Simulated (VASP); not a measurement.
## CdGeAs2: the relaxed cell at several levels

Which functional gives the lattice of CdGeAs2 as experiment finds it, and is a dearer one worth its cost? The levels: LDA, PBEsol, PBE, r2SCAN, PBE + D3(BJ), r2SCAN + rVV10, BLYP + D3(BJ) and AM05. LASPH is on for some levels and off for others; the table marks which. The start is a computed cell from the Materials Project.

Main program and level: VASP 6.6.1; LDA; plane waves and PAW (Cd, Ge_d, As), in the first sound run; inputs show where later runs differ.

**Measured values to reproduce.**

For CdGeAs2, tetragonal chalcopyrite (undoped vertical Bridgman crystal), “Homogeneous limit of Cd(1-x)Mn(x)GeAs(2) alloy: electrical and magnetic properties” (2014, arxiv:1401.4037) gives, by high-resolution XRD, Rietveld refinement: lattice constant a (a of pure CdGeAs2) 5.9452 ± 0.0002 Å; lattice constant c (c of pure CdGeAs2) 11.2153 ± 0.0003 Å.

### Step 1. The starting structure

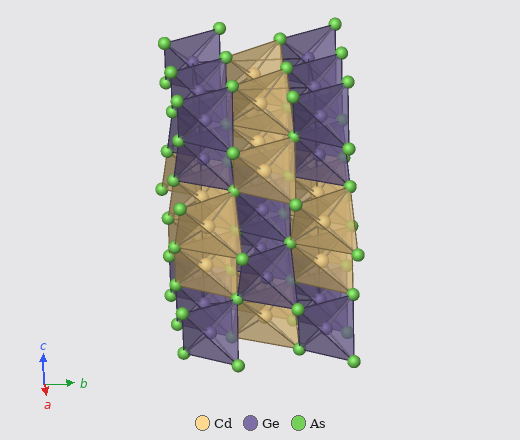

Start, viewed slightly off an axis; cadmium orange, germanium purple, arsenic green. 2×1×1 cells are drawn. This picture shows the conventional cell, with its axes. Some periodic images of atoms are drawn too.

Coordinates:

```xyz
8
Lattice="-2.9889 2.9889 5.6643 2.9889 -2.9889 5.6643 2.9889 2.9889 -5.6643" Properties=species:S:1:pos:R:3 pbc="T T T"
Cd    2.9889    0.0000    2.8321
Cd    0.0000    0.0000    5.6643
Ge    0.0000    0.0000    0.0000
Ge    0.0000    2.9889    2.8321
As    1.3224    4.4833    1.4161
As    1.4944    1.6665    4.2482
As    1.6665   -1.4944    7.0804
As    1.4944    1.3224   -1.4161
```

### Step 2. Relaxation with LDA

Properties are meant for the cell that this level of theory prefers, so cell and atoms are relaxed first (ISIF = 3) until forces and stress are small; EDIFFG sets the threshold. LDA, the lowest rung, knows the local density alone.

Contents of INCAR:

```
SYSTEM = CdGeAs2
PREC = Accurate
ENCUT = 520
EDIFF = 1E-06
NELM = 100
ISMEAR = -1
SIGMA = 0.05
LREAL = .FALSE.
ALGO = Normal
GGA = CA
NBANDS = 44
LORBIT = 11
LWAVE = .FALSE.
LCHARG = .FALSE.
KPAR = 8
IBRION = 2
NSW = 60
ISIF = 3
EDIFFG = -0.01
```

Contents of POSCAR:

```
CdGeAs2
1.0
   -2.9888745628      2.9888745628      5.6642966801
    2.9888745628     -2.9888745628      5.6642966801
    2.9888745628      2.9888745628     -5.6642966801
Cd Ge As
2 2 4
Direct
    0.2500000000      0.7500000000      0.5000000000
    0.5000000000      0.5000000000      0.0000000000
    0.0000000000      0.0000000000      0.0000000000
    0.7500000000      0.2500000000      0.5000000000
    0.8750000000      0.3462175700      0.9712175700
    0.6537824300      0.6250000000      0.5287824300
    0.3750000000      0.9037824300      0.0287824300
    0.0962175700      0.1250000000      0.4712175700
```

Contents of KPOINTS:

```
Automatic mesh
0
Gamma
6 6 6
0 0 0
```

Potentials, in the order of the species: Cd, Ge_d and As (PBE family, release 64).

Started as:

```sh
mpirun -np 8 vasp_std
```

Log:

```text
[banner, memory and clock lines left out]
running    8 mpi-ranks, on    1 nodes
 distrk:  each k-point on    1 cores,    8 groups
 distr:  one band on    1 cores,    1 groups

 POSCAR found type information on POSCAR CdGeAs
 POSCAR found :  3 types and       8 ions
|                                                                             |
|           W    W    AA    RRRRR   N    N  II  N    N   GGGG   !!!           |
|           W    W   A  A   R    R  NN   N  II  NN   N  G    G  !!!           |
|           W    W  A    A  R    R  N N  N  II  N N  N  G       !!!           |
|           W WW W  AAAAAA  RRRRR   N  N N  II  N  N N  G  GGG   !            |
|           WW  WW  A    A  R   R   N   NN  II  N   NN  G    G                |
|           W    W  A    A  R    R  N    N  II  N    N   GGGG   !!!           |
|                                                                             |
|     For optimal performance we recommend to set                             |
|       NCORE = 2 up to number-of-cores-per-socket                            |
|     NCORE specifies how many cores store one orbital (NPAR=cpu/NCORE).      |
|     This setting can greatly improve the performance of VASP for DFT.       |
|     The default, NCORE=1 might be grossly inefficient on modern             |
|     multi-core architectures or massively parallel machines. Do your        |
|     Unfortunately you need to use the default for GW and RPA                |
|     calculations (for HF NCORE is supported but not extensively tested      |
|     yet).                                                                   |
|                                                                             |

|                                                                             |
|               ----> ADVICE to this user running VASP <----                  |
|                                                                             |
|     You enforced a specific xc type in the INCAR file but a different       |
|     [... a line on the potential file left out ...]
|     I HOPE YOU KNOW WHAT YOU ARE DOING!                                     |
|                                                                             |

 LDA part: xc-table for (Slater(with rela. corr.)+CA(PZ))
 , standard interpolation
 POSCAR, INCAR and KPOINTS ok, starting setup
 FFT: planning ... GRIDC
 FFT: planning ... GRID_SOFT
 FFT: planning ... GRID
 WAVECAR not read
 entering main loop
       N       E                     dE             d eps       ncg     rms          rms(c)
DAV:   1     0.697993475663E+03    0.69799E+03   -0.33249E+04  3380   0.264E+03
DAV:   2     0.742894236457E+02   -0.62370E+03   -0.60486E+03  2680   0.813E+02
DAV:   3    -0.301323739021E+02   -0.10442E+03   -0.10237E+03  3024   0.183E+02
DAV:   4    -0.365451452534E+02   -0.64128E+01   -0.63831E+01  3084   0.515E+01
DAV:   5    -0.366900487957E+02   -0.14490E+00   -0.14476E+00  3128   0.798E+00    0.807E+00
DAV:   6    -0.356013514684E+02    0.10887E+01   -0.25352E+00  3084   0.134E+01    0.611E+00
DAV:   7    -0.354957875407E+02    0.10556E+00   -0.87052E-01  3120   0.389E+00    0.281E+00
DAV:   8    -0.354789207504E+02    0.16867E-01   -0.10489E-01  3100   0.256E+00    0.525E-01
DAV:   9    -0.354763916592E+02    0.25291E-02   -0.18724E-02  3124   0.132E+00    0.106E-01
DAV:  10    -0.354761127064E+02    0.27895E-03   -0.15924E-03  2912   0.320E-01    0.479E-02
DAV:  11    -0.354761345885E+02   -0.21882E-04   -0.56515E-04  3088   0.129E-01    0.275E-02
DAV:  12    -0.354761200258E+02    0.14563E-04   -0.13395E-04  2612   0.790E-02    0.126E-02
DAV:  13    -0.354761216219E+02   -0.15961E-05   -0.64643E-06  2388   0.199E-02    0.534E-03
DAV:  14    -0.354761209147E+02    0.70717E-06   -0.15914E-06  1944   0.111E-02
   1 F= -.35476121E+02 E0= -.35475570E+02  d E =-.354761E+02
 curvature:   0.00 expect dE= 0.000E+00 dE for cont linesearch  0.000E+00
 trial: gam= 0.00000 g(F)=  0.918E-02 g(S)=  0.132E+00 ort = 0.000E+00 (trialstep = 0.100E+01)
 search vector abs. value=  0.141E+00
 bond charge predicted
       N       E                     dE             d eps       ncg     rms          rms(c)
DAV:   1    -0.371434304940E+02   -0.16673E+01   -0.28571E+01  3152   0.539E+01    0.791E+00
DAV:   2    -0.357943269224E+02    0.13491E+01   -0.35719E+00  3068   0.221E+01    0.319E+00
DAV:   3    -0.355726003568E+02    0.22173E+00   -0.49895E-01  3184   0.602E+00    0.201E+00
DAV:   4    -0.355283821784E+02    0.44218E-01   -0.94869E-02  2992   0.241E+00    0.532E-01
DAV:   5    -0.355253412293E+02    0.30409E-02   -0.16849E-02  2916   0.126E+00    0.222E-01
DAV:   6    -0.355252174593E+02    0.12377E-03   -0.45176E-03  2980   0.442E-01    0.117E-01
DAV:   7    -0.355250653291E+02    0.15213E-03   -0.99177E-04  2864   0.271E-01    0.392E-02
DAV:   8    -0.355250623549E+02    0.29742E-05   -0.78667E-05  3064   0.540E-02    0.421E-02
DAV:   9    -0.355250519115E+02    0.10443E-04   -0.53159E-05  2808   0.597E-02    0.732E-03
DAV:  10    -0.355250524645E+02   -0.55294E-06   -0.59817E-06  2572   0.117E-02
   2 F= -.35525052E+02 E0= -.35524536E+02  d E =-.489315E-01
[...]
3 F= -.35530676E+02 E0= -.35530158E+02  d E =-.545552E-01
[...]
4 F= -.35535768E+02 E0= -.35535258E+02  d E =-.509151E-02
[...]
5 F= -.35537756E+02 E0= -.35537255E+02  d E =-.707941E-02
[...]
6 F= -.35537932E+02 E0= -.35537424E+02  d E =-.176760E-03
 trial-energy change:   -0.000177  1 .order   -0.000167   -0.000204   -0.000130
 step:   2.0400(harm=  3.2381)  dis= 0.00002  next Energy=   -35.537985 (dE=-0.230E-03)
 bond charge predicted
       N       E                     dE             d eps       ncg     rms          rms(c)
DAV:   1    -0.355383115183E+02   -0.37944E-03   -0.11642E-02  3024   0.672E-01    0.112E-01
DAV:   2    -0.355381151024E+02    0.19642E-03   -0.37075E-04  3320   0.206E-01    0.642E-02
DAV:   3    -0.355380227977E+02    0.92305E-04   -0.91023E-05  3624   0.820E-02    0.214E-02
DAV:   4    -0.355380180491E+02    0.47485E-05   -0.22873E-05  3220   0.377E-02    0.588E-03
DAV:   5    -0.355380181861E+02   -0.13695E-06   -0.29731E-06  2300   0.158E-02
   7 F= -.35538018E+02 E0= -.35537504E+02  d E =-.262634E-03
 curvature:  -1.09 expect dE=-0.457E-04 dE for cont linesearch -0.295E-04
 trial: gam=-0.15340 g(F)=  0.329E-07 g(S)=  0.417E-04 ort = 0.692E-04 (trialstep = 0.134E+01)
 search vector abs. value=  0.247E-04
 reached required accuracy - stopping structural energy minimisation
```

Run time: 2.6 min. Hardware: 8 MPI ranks of Intel Xeon 6975P-C (Granite Rapids), shared host; peak memory 4.2 GiB; 21 min of CPU time.

The logs omit lines about the potential files and the build; timing stands in the text.

OUTCAR, selected parts (step 2):

```text
ion  position               nearest neighbor table
   1  0.250  0.750  0.500-   7 2.65   6 2.65   8 2.65   5 2.65
   2  0.500  0.500  0.000-   6 2.65   5 2.65   7 2.65   8 2.65
   3  0.000  0.000  0.000-   6 2.45   5 2.45   7 2.45   8 2.45
   4  0.750  0.250  0.500-   7 2.45   6 2.45   5 2.45   8 2.45
   5  0.875  0.346  0.971-   3 2.45   4 2.45   1 2.65   2 2.65
   6  0.654  0.625  0.529-   3 2.45   4 2.45   1 2.65   2 2.65
   7  0.375  0.904  0.029-   4 2.45   3 2.45   2 2.65   1 2.65
   8  0.096  0.125  0.471-   3 2.45   4 2.45   2 2.65   1 2.65

  LATTYP: Found a body centered tetragonal cell.
 ALAT       =     5.9777491256
 C/A-ratio  =     1.8951269319

 Subroutine GETGRP returns: Found  8 space group operations
 (whereof  4 operations were pure point group operations)

The static configuration has the point symmetry S_4 .
 The point group associated with its full space group is D_2d.

 Found     30 irreducible k-points:

   k-points           NKPTS =     30   k-points in BZ     NKDIM =     30   number of bands    NBANDS=     44

   dimension x,y,z NGX =    54 NGY =   54 NGZ =   54
   dimension x,y,z NGXF=   108 NGYF=  108 NGZF=  108

   ENCUT  =  520.0 eV  38.22 Ry    6.18 a.u.  13.14 13.14 13.14*2*pi/ulx,y,z

   NELECT =      72.0000    total number of electrons

 k-points in reciprocal lattice and weights: Automatic mesh
   0.00000000  0.00000000  0.00000000       0.005
   0.16666667 -0.00000000  0.00000000       0.037
   0.33333333 -0.00000000  0.00000000       0.037
   0.50000000 -0.00000000  0.00000000       0.019
   0.16666667  0.16666667  0.00000000       0.037
   0.33333333  0.16666667  0.00000000       0.074
   0.50000000  0.16666667  0.00000000       0.074
  -0.33333333  0.16666667 -0.00000000       0.074
  -0.16666667  0.16666667  0.00000000       0.019
[...]
-0.33333333 -0.33333333  0.33333333       0.009
   0.50000000  0.50000000  0.50000000       0.005

 average (electrostatic) potential at core
       1 -38.3937       2 -38.3937       3 -75.9048       4 -75.9048       5 -50.9877
       6 -50.9877       7 -50.9877       8 -50.9877

 E-fermi :   3.0419

 k-point     1 :       0.0000    0.0000    0.0000
  band No.  band energies     occupation
    ...
     33       0.6893      2.00000
     34       2.7815      1.98913
     35       2.8666      1.94170
     36       2.8666      1.94170
     37       3.0779      0.65472
     38       4.1578      0.00000
     39       4.6185      0.00000
     40       5.8272      0.00000
     41       5.8272      0.00000
     42       6.1955      0.00000
    ...

 k-point     2 :       0.1667   -0.0000    0.0000
  band No.  band energies     occupation
    ...
     32       0.6675      2.00000
     33       0.8295      2.00000
     34       1.3855      2.00000
     35       2.5100      1.99995
     36       2.8666      1.94179
     37       4.0432      0.00000
     38       4.6104      0.00000
     39       5.0469      0.00000
     40       5.5406      0.00000
     41       5.8921      0.00000
    ...

 k-point     3 :       0.3333   -0.0000    0.0000
  band No.  band energies     occupation
    ...
     32       0.0849      2.00000
     33       0.7333      2.00000
     34       1.3746      2.00000
     35       1.8760      2.00000
     36       2.5170      1.99994
     37       4.5918      0.00000
     38       4.8628      0.00000
     39       5.5671      0.00000
     40       5.8809      0.00000
     41       6.0327      0.00000
    ...

  Total       -0.0519036     -0.0519036      0.0391101      0.0000000     -0.0000000      0.0000000
  in kB       -0.4258003     -0.4258003      0.3208462      0.0000000     -0.0000000      0.0000000
  external PRESSURE =      -0.1769182 kB  Pullay stress =       0.0000000 kB

  energy-cutoff  :      520.00
  volume of cell :      195.30
      direct lattice vectors                 reciprocal lattice vectors
    -2.947408601  2.947408601  5.620326509     0.000000000  0.169640545  0.088962803
     2.947408601 -2.947408601  5.620326509     0.169640545  0.000000000  0.088962803
     2.947408601  2.947408601 -5.620326509     0.169640545  0.169640545  0.000000000

 POSITION                                       TOTAL-FORCE (eV/Angst)
 -----------------------------------------------------------------------------------
      2.94741      0.00000      2.81016         0.000000     -0.000000      0.000000
      0.00000      0.00000      5.62033         0.000000     -0.000000      0.000000
     -0.00000      0.00000      0.00000         0.000000     -0.000000     -0.000000
      0.00000      2.94741      2.81016         0.000000     -0.000000     -0.000000
      1.33064      4.42111      1.40508        -0.000413     -0.000000      0.000000
      1.47370      1.61677      4.21524         0.000000      0.000413     -0.000000
      1.61677     -1.47370      7.02541         0.000413     -0.000000     -0.000000
      1.47370      1.33064     -1.40508         0.000000     -0.000413      0.000000
 -----------------------------------------------------------------------------------
    total drift:                               -0.000002     -0.000002     -0.000002

  FREE ENERGIE OF THE ION-ELECTRON SYSTEM (eV)
  ---------------------------------------------------
  free  energy   TOTEN  =       -35.5380181861 eV

  energy  without entropy=      -35.5369900293  energy(sigma->0) =      -35.53750411

 reached required accuracy - stopping structural energy minimisation

 total charge
# of ion       s       p       d       tot
------------------------------------------
    1        0.512   0.389   9.507  10.409
    2        0.512   0.389   9.507  10.409
    3        1.127   1.172  10.061  12.360
    4        1.127   1.172  10.061  12.360
    5        1.240   1.538   0.034   2.812
    6        1.240   1.538   0.034   2.812
    7        1.240   1.538   0.034   2.812
    8        1.240   1.538   0.034   2.812
--------------------------------------------------
tot          8.239   9.276  39.271  56.786

[... 3 further parts left out ...]
```

CONTCAR:

```
CdGeAs2
   1.00000000000000
    -2.9474086007301370    2.9474086007301370    5.6203265093637720
     2.9474086007301370   -2.9474086007301370    5.6203265093637720
     2.9474086007301370    2.9474086007301370   -5.6203265093637720
  Cd              Ge              As
     2     2     4
Direct
     0.2500000000000000    0.7500000000000000    0.5000000000000000
     0.5000000000000000    0.5000000000000000    0.0000000000000000
     0.0000000000000000    0.0000000000000000    0.0000000000000000
     0.7500000000000000    0.2500000000000000    0.5000000000000000
     0.8750000000000000    0.3507298603238638    0.9757298603238638
     0.6492701396761362    0.6250000000000000    0.5242701396761362
     0.3750000000000000    0.8992701396761362    0.0242701396761362
     0.1007298603238638    0.1250000000000000    0.4757298603238638
```

The gap is read on the k-mesh alone, so it is an upper bound where the band edges lie off the mesh. The PAW data sets were made with PBE, though LDA sets exist; this is a small mismatch. The run keeps the 8 symmetry operations of its start, so it cannot find a distortion of lower symmetry.

The steps of the relaxation:

| step | energy less that of the first step (eV) | largest force (eV/Å) | pressure (GPa) | volume (Å³) |
| --- | --- | --- | --- | --- |
| 1 | 0.0000 | 0.2181 | -2.13 | 202.41 |
| 2 | -0.0489 | 0.1686 | 0.91 | 192.70 |
| 3 | -0.0546 | 0.1829 | 0.12 | 194.98 |
| 4 | -0.0596 | 0.0948 | 0.07 | 195.07 |
| 5 | -0.0616 | 0.0036 | 0.01 | 195.18 |
| 6 | -0.0618 | 0.0018 | -0.01 | 195.25 |
| 7 | -0.0619 | 0.0004 | -0.02 | 195.30 |

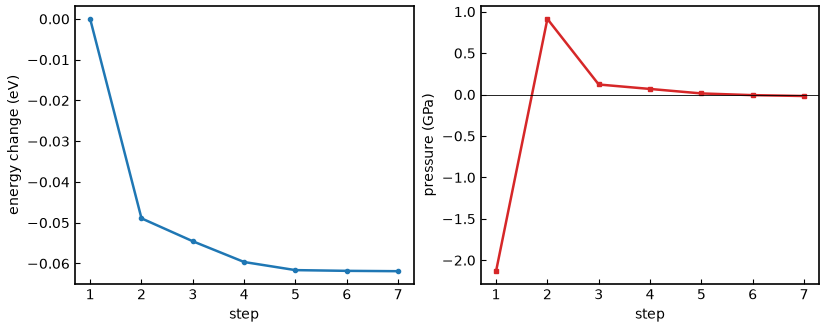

Energy and pressure along the relaxation.

| conventional cell, symmetrised | before | after | change |
| --- | --- | --- | --- |
| a (Å) | 5.978 | 5.895 | -1.4 % |
| b (Å) | 5.978 | 5.895 | -1.4 % |
| c (Å) | 11.329 | 11.241 | -0.8 % |
| volume (Å³/atom) | 25.30 | 24.41 | -3.5 % |

The atoms that moved most (Å, as changes of fractional coordinates times the final cell):

| atom | dx | dy | dz | length |
| --- | --- | --- | --- | --- |
| As8 | 0.000 | 0.027 | 0.000 | 0.027 |
| As5 | 0.027 | 0.000 | 0.000 | 0.027 |
| As7 | -0.027 | 0.000 | 0.000 | 0.027 |
| As6 | 0.000 | -0.027 | 0.000 | 0.027 |

The relaxed structure:

```
Cd Ge As
1.0
    -2.94741    2.94741    5.62033
     2.94741   -2.94741    5.62033
     2.94741    2.94741   -5.62033
Cd Ge As
2 2 4
Direct
  0.25000 0.75000 0.50000
  0.50000 0.50000 0.00000
  0.00000 0.00000 0.00000
  0.75000 0.25000 0.50000
  0.87500 0.35073 0.97573
  0.64927 0.62500 0.52427
  0.37500 0.89927 0.02427
  0.10073 0.12500 0.47573
```

Numbers from this step:

```yaml
electrons: 72
bands: 44
irreducible_k_points: 30
symmetry_operations: 8
free_energy_toten: -35.54 eV
energy_at_zero_smearing: -35.54 eV
fermi_energy: 3.042 eV
pressure: -0.01769 GPa
metallic: no
valence_top_at_k: 0, 0, 0
conduction_bottom_at_k: 0, 0, 0
least_direct_gap_at_k: 0, 0, 0
scf_cycles_over_all_ionic_steps: 54
gap_on_the_k_mesh: 0.2113 eV
least_direct_gap_on_the_k_mesh: 0.2113 eV
```

It ends with forces under 0.001 eV/Å and a pressure of -0.02 GPa. The conventional cell has a = 5.895 and c = 11.241 Å.

[end of part 1 of 3]

[Lines on the potential files, build, host, timing and source positions are cut from VASP's logs without a mark.]

[Logs are printed without paths, hosts, clocks, repeated set-up lines and the standing remarks that a program may print on its own settings, such as how far it seeks lower states.]

[Hosts, paths, dates, database ids (printed as entryN), source tags and the programs' standing remarks are cut or masked in the printed files.]

[A measured line is paired with the nearest computed mode of its activity, which favours agreement.]

[In band tables of VASP the shares of atoms and orbitals are scaled to a sum of 1 inside the atoms' spheres.]
